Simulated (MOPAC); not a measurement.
# C5H6S (3-methylthiophene): RM1

Aim: the adiabatic ionisation energy of C5H6S (3-methylthiophene) at RM1, from 2 runs. 

The results are computed with MOPAC 23.2.5.

1 further run of the same task is left out (set aside as unsound or not needed).

**The experiment to reproduce.**

From CRC Handbook of Chemistry and Physics, for the gas at 298.15 K: heat of formation 19.7 kcal/mol.

How close the calculation comes is told below.

### 1 The structure to begin with

C5H6S: 12 atoms, total charge 0, spin state singlet. As SMILES, `Cc1ccsc1`. All atoms were displaced at random from a relaxed shape. The run starts from this shape.

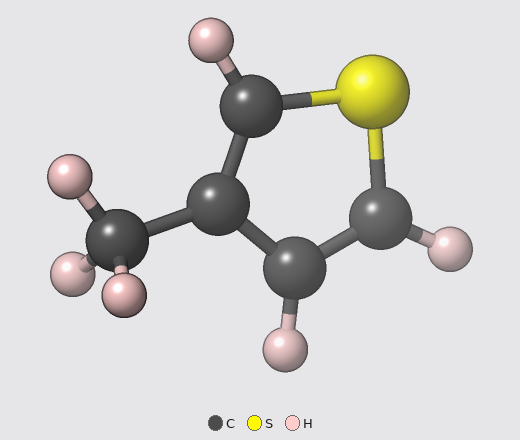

The structure, seen from a chosen angle (carbon dark grey, sulfur yellow, hydrogen pink).

### 2 A geometry optimisation at RM1

The input, c5h6s.mop:

```
BONDS GRADIENTS DISP GNORM=0.01 CYCLES=300 RM1 AUX(PRECISION=6) T=10M THREADS=1

Cc1ccsc1
C -0.542514 1 -0.587492 1 1.533114 1
C -0.164991 1 0.016617 1 0.228200 1
C 0.777574 1 -0.548063 1 -0.669996 1
C 0.972329 1 0.189983 1 -1.784261 1
S 0.037697 1 1.612617 1 -1.771811 1
C -0.624979 1 1.214470 1 -0.235148 1
H -1.303866 1 0.026470 1 2.057689 1
H -1.027910 1 -1.587372 1 1.389652 1
H 0.303186 1 -0.698077 1 2.179192 1
H 1.274222 1 -1.509673 1 -0.514186 1
H 1.640700 1 -0.012951 1 -2.615301 1
H -1.352209 1 1.872103 1 0.205087 1
```

The run is started by

```sh
$ mopac c5h6s.mop
```

c5h6s.out:

```text
MOPAC v23.2.5
RM1 CALCULATION RESULTS
[...]
 *  GNORM      - EXIT WHEN GRADIENT NORM DROPS BELOW 0.010
[...]
           Empirical Formula: C5 H6 S  =    12 atoms
      MOLECULAR POINT GROUP   :   Cs
[...]
 CYCLE:     1 TIME:   0.003 TIME LEFT: 10.00M  GRAD.:    67.223 HEAT:  21.61665
[...]
 CYCLE:    53 TIME:   0.002 TIME LEFT: 10.00M  GRAD.:     0.074 HEAT:  20.09146
[...]
     SCF FIELD WAS ACHIEVED
[...]
                              SUM =         20.09146 KCAL/MOL = FINAL HEAT OF FORMATION
          TOTAL ENERGY            =       -899.10365 EV
          ELECTRONIC ENERGY       =      -3515.46251 EV
          CORE-CORE REPULSION     =       2616.35886 EV
          COSMO AREA              =        131.97 SQUARE ANGSTROMS
          COSMO VOLUME            =        123.12 CUBIC ANGSTROMS
          GRADIENT NORM           =          0.07375          =       0.02129 PER ATOM
          IONIZATION POTENTIAL    =          8.907821 EV
          HOMO LUMO ENERGIES (EV) =         -8.908  0.414
          NO. OF FILLED LEVELS    =         16
          MOLECULAR WEIGHT        =         98.1624         POINT GROUP:  Cs
[...]
                             CARTESIAN COORDINATES
   1    C       -0.546821454    -0.585415823     1.511964841
   2    C       -0.168228575     0.040829070     0.231283346
   3    C        0.776469744    -0.569294529    -0.670380317
   4    C        0.971161905     0.186350143    -1.781646619
   5    S        0.040554905     1.616015837    -1.763207245
   6    C       -0.636055071     1.224162423    -0.247935616
   7    H       -1.309749730    -0.011100760     2.057412150
   8    H       -0.952829610    -1.597313416     1.360890134
   9    H        0.321735397    -0.684155811     2.181150396
  10    H        1.257532268    -1.520422013    -0.458725026
  11    H        1.624589311    -0.037198139    -2.615313114
  12    H       -1.351150581     1.883146668     0.227004107
[...]
              NET ATOMIC CHARGES AND DIPOLE CONTRIBUTIONS
  ATOM NO.   TYPE          CHARGE      No. of ELECS.   s-Pop       p-Pop
    1          C          -0.138312        4.1383     1.13968     2.99863
    2          C          -0.032683        4.0327     1.17421     2.85847
    3          C          -0.106654        4.1067     1.18154     2.92511
    4          C          -0.373846        4.3738     1.23065     3.14320
    5          S           0.418052        5.5819     1.88208     3.69987
    6          C          -0.394758        4.3948     1.22866     3.16609
    7          H           0.066989        0.9330     0.93301
    8          H           0.069275        0.9307     0.93073
    9          H           0.069631        0.9304     0.93037
   10          H           0.123219        0.8768     0.87678
   11          H           0.148150        0.8519     0.85185
   12          H           0.150938        0.8491     0.84906
 DIPOLE           X         Y         Z       TOTAL
 POINT-CHG.    -0.175     0.938    -0.692     1.179
 HYBRID         0.181    -1.269     1.038     1.649
 SUM            0.007    -0.330     0.346     0.478
[...]
 * JOB ENDED NORMALLY *
[...]
```

Run time: 0.15 s. Hardware: 1 thread of Arm Neoverse V1, shared host.

Step by step:

| step | energy from the first frame kept (eV) | largest force (eV/Å) |
| --- | --- | --- |
| 0 | 0.0000 | 1.6062 |
| 3 | -0.0543 | 0.4921 |
| 6 | -0.0617 | 0.1469 |
| 9 | -0.0645 | 0.1175 |
| 12 | -0.0652 | 0.1015 |
| 15 | -0.0660 | 0.0301 |
| 18 | -0.0662 | 0.0096 |
| 21 | -0.0662 | 0.0024 |
| 24 | -0.0662 | 0.0021 |
| 27 | -0.0662 | 0.0031 |
| 30 | -0.0662 | 0.0016 |
| 33 | -0.0662 | 0.0009 |
| 36 | -0.0662 | 0.0008 |
| 39 | -0.0662 | 0.0009 |
| 42 | -0.0662 | 0.0007 |
| 45 | -0.0662 | 0.0011 |
| 48 | -0.0662 | 0.0067 |
| 51 | -0.0661 | 0.0020 |
| 52 | -0.0661 | 0.0013 |

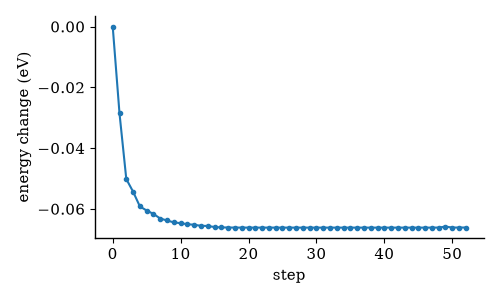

Energy along the run.

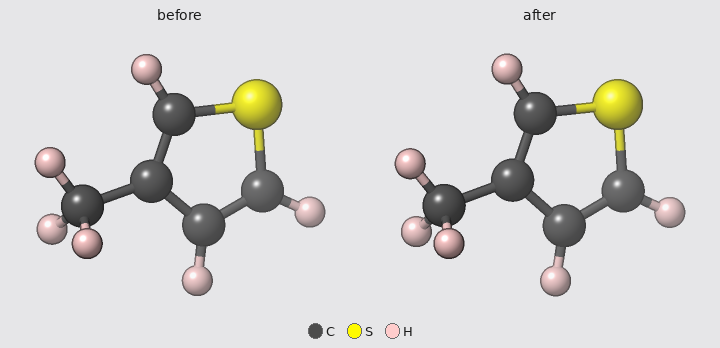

Before and after, at one scale.

After the run. Bond lengths: C1–C2 1.475 Å, C2–C3 1.441 Å, C3–C4 1.358 Å, C4–S5 1.706 Å, C2–C6 1.360 Å, S5–C6 1.705 Å, C1–H7 1.100 Å, C1–H8 1.101 Å, C1–H9 1.101 Å, C3–H10 1.087 Å, C4–H11 1.083 Å, C6–H12 1.082 Å. Some angles: C1–C2–C3 122.1°, C1–C2–C6 126.0°, C3–C2–C6 111.9°, C2–C3–C4 111.7°, C3–C4–S5 112.3°, C4–S5–C6 91.9°, C2–C6–S5 112.1°, C2–C1–H7 112.8°, C2–C1–H8 111.5°, C2–C1–H9 111.3°.

### 3 The doublet cation: a geometry optimisation at RM1

The input, input.mop:

```
RM1 UHF DISP DOUBLET GNORM=0.05 CYCLES=300 CHARGE=1 THREADS=1 AUX(PRECISION=6)
RM1 optimise

C -0.546821 1 -0.585416 1 1.511965 1
C -0.168229 1 0.040829 1 0.231283 1
C 0.776470 1 -0.569295 1 -0.670380 1
C 0.971162 1 0.186350 1 -1.781647 1
S 0.040555 1 1.616016 1 -1.763207 1
C -0.636055 1 1.224162 1 -0.247936 1
H -1.309750 1 -0.011101 1 2.057412 1
H -0.952830 1 -1.597313 1 1.360890 1
H 0.321735 1 -0.684156 1 2.181150 1
H 1.257532 1 -1.520422 1 -0.458725 1
H 1.624589 1 -0.037198 1 -2.615313 1
H -1.351151 1 1.883147 1 0.227004 1
```

The run is started by

```sh
$ mopac input.mop
```

input.out, cut to the lines that bear on the results:

```text
MOPAC v23.2.5
RM1 CALCULATION RESULTS
[...]
 *  GNORM      - EXIT WHEN GRADIENT NORM DROPS BELOW 0.050
[...]
           Empirical Formula: C5 H6 S  =    12 atoms
      MOLECULAR POINT GROUP   :   Cs
[...]
 CYCLE:     1 TIME:   0.020 TIME LEFT:  2.00D  GRAD.:   101.844 HEAT:  215.1860
[...]
 CYCLE:    34 TIME:   0.002 TIME LEFT:  2.00D  GRAD.:     0.035 HEAT:  211.0499
[...]
     SCF FIELD WAS ACHIEVED
[...]
                              SUM =        211.04994 KCAL/MOL = FINAL HEAT OF FORMATION
          TOTAL ENERGY            =       -890.82290 EV
          ELECTRONIC ENERGY       =      -3513.47041 EV
          CORE-CORE REPULSION     =       2622.64751 EV
          COSMO AREA              =        131.14 SQUARE ANGSTROMS
          COSMO VOLUME            =        122.07 CUBIC ANGSTROMS
          GRADIENT NORM           =          0.03506          =       0.01012 PER ATOM
          IONIZATION POTENTIAL    =         14.703955 EV
          ALPHA SOMO LUMO (EV)    =        -14.704 -5.363
          BETA  SOMO LUMO (EV)    =        -15.444 -7.605
          NO. OF ALPHA ELECTRONS  =         16
          NO. OF BETA  ELECTRONS  =         15
          MOLECULAR WEIGHT        =         98.1624         POINT GROUP:  Cs
[...]
                             CARTESIAN COORDINATES
[...]
              NET ATOMIC CHARGES AND DIPOLE CONTRIBUTIONS
  ATOM NO.   TYPE          CHARGE      No. of ELECS.   s-Pop       p-Pop
    1          C          -0.244557        4.2446     1.14980     3.09475
    2          C           0.213777        3.7862     1.20781     2.57841
    3          C           0.043105        3.9569     1.20968     2.74721
    4          C          -0.631718        4.6317     1.26045     3.37127
    5          S           1.275659        4.7243     1.84816     2.87618
    6          C          -0.722061        4.7221     1.26465     3.45741
    7          H           0.131933        0.8681     0.86807
    8          H           0.145498        0.8545     0.85450
    9          H           0.147610        0.8524     0.85239
   10          H           0.179402        0.8206     0.82060
   11          H           0.225266        0.7747     0.77473
   12          H           0.236086        0.7639     0.76391
 DIPOLE           X         Y         Z       TOTAL
[...]
                    (S**2)  =    0.827211
[...]
 * JOB ENDED NORMALLY *
[...]
```

It took 0.14 s on 1 thread of Arm Neoverse V1, shared host.

Step by step:

| step | energy from the first frame kept (eV) | largest force (eV/Å) |
| --- | --- | --- |
| 0 | 0.0000 | 2.4271 |
| 2 | -0.1515 | 0.7358 |
| 4 | -0.1739 | 0.3502 |
| 6 | -0.1766 | 0.2536 |
| 8 | -0.1780 | 0.1079 |
| 10 | -0.1785 | 0.0304 |
| 12 | -0.1788 | 0.0596 |
| 14 | -0.1791 | 0.0431 |
| 16 | -0.1793 | 0.0101 |
| 18 | -0.1793 | 0.0135 |
| 20 | -0.1793 | 0.0073 |
| 22 | -0.1793 | 0.0073 |
| 24 | -0.1793 | 0.0062 |
| 26 | -0.1793 | 0.0042 |
| 28 | -0.1793 | 0.0031 |
| 30 | -0.1794 | 0.0015 |
| 32 | -0.1794 | 0.0009 |
| 33 | -0.1794 | 0.0011 |

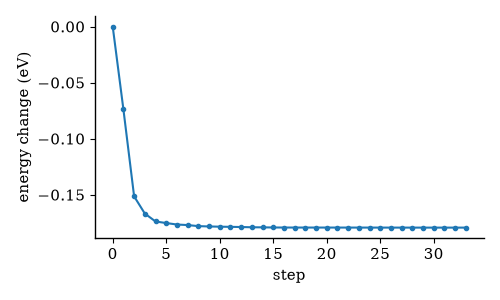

Energy along the run.

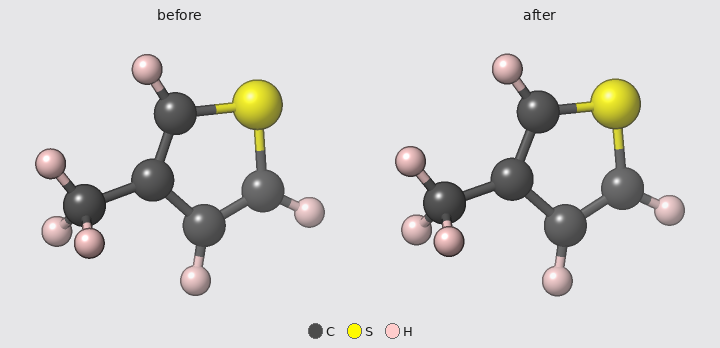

Before and after, at one scale.

After the run. Bond lengths: C1–C2 1.451 Å, C2–C3 1.483 Å, C3–C4 1.355 Å, C4–S5 1.680 Å, C2–C6 1.397 Å, S5–C6 1.605 Å, C1–H7 1.102 Å, C1–H8 1.107 Å, C1–H9 1.108 Å, C3–H10 1.092 Å, C4–H11 1.093 Å, C6–H12 1.096 Å. Some angles: C1–C2–C3 123.4°, C1–C2–C6 127.7°, C3–C2–C6 109.0°, C2–C3–C4 109.6°, C3–C4–S5 113.6°, C4–S5–C6 93.4°, C2–C6–S5 114.5°, C2–C1–H7 114.0°, C2–C1–H8 111.7°, C2–C1–H9 111.4°.

### 4 Summary of results

Level: RM1.

| quantity | value |
| --- | --- |
| run 1, RM1: total energy at the end | -33.04145 Eh |
| run 1, RM1: dipole moment | 0.48 D |
| run 1, RM1: HOMO energy | -8.91 eV |
| run 1, RM1: LUMO energy | 0.41 eV |
| run 1, RM1: HOMO–LUMO gap | 9.32 eV |
| run 1, RM1: heat of formation | 20.1 kcal/mol |
| doublet cation: total energy at the end | -32.73714 Eh |
| doublet cation: HOMO energy (over α and β) | -14.70 eV |
| doublet cation: LUMO energy (over α and β) | -7.61 eV |
| doublet cation: heat of formation | 211.0 kcal/mol |
| doublet cation: ⟨S²⟩ | 0.827 |
| adiabatic ionisation energy (to the doublet cation, no zero-point term) | 8.281 eV |

The adiabatic ionisation energy (to the doublet cation, no zero-point term) is 8.28 eV (191 kcal/mol). The optimisation (run 1, RM1) took 52 steps and changed the energy by -0.066 eV. The measured heat of formation at 298 K is 19.7 kcal/mol (CRC Handbook of Chemistry and Physics); the method is off by +0.4 kcal/mol. The optimisation (doublet cation) took 33 steps and changed the energy by -0.179 eV.
